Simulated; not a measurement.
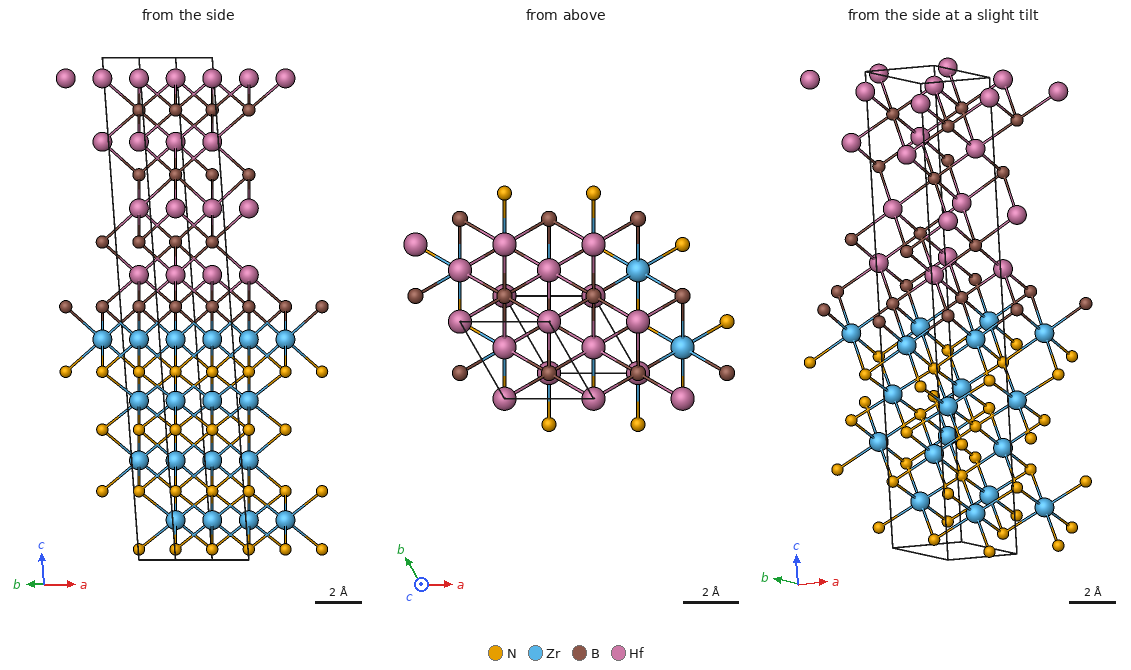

A ball-and-stick picture of a periodic stack of two materials, seen from the side, from above and from the side at a slight tilt; the box is the simulation cell in a reduced setting, and 2×2 cells are drawn in the plane (a layer on the cell's face shows at both ends).

What does the stack consist of?

ZrN (1 1 1) (Fm-3m, 8 atoms) and HfB (1 1 1) (Fm-3m, 8 atoms).

Give the in-plane cell and the period of the stack.

The in-plane vectors are 3.24 and 3.24 Å long, those of ZrN, to which HfB is strained; the stack repeats after 22.2 Å.

The atoms and the stacking vector were relaxed with the program, DFT r2SCAN, scalar-relativistic, plane waves, PAW, the in-plane cell held. The two parents, named as they started, are listed structures, not always the stable forms, and thin layers can change their stacking on relaxation.

Timing: a run of the r2SCAN cell relaxation behind this (16 atoms in its input) took 31 min of wall time on 2 threads of Arm Neoverse V2, with a peak memory of 2.3 GiB. The host was shared with other jobs. The program was a development build.
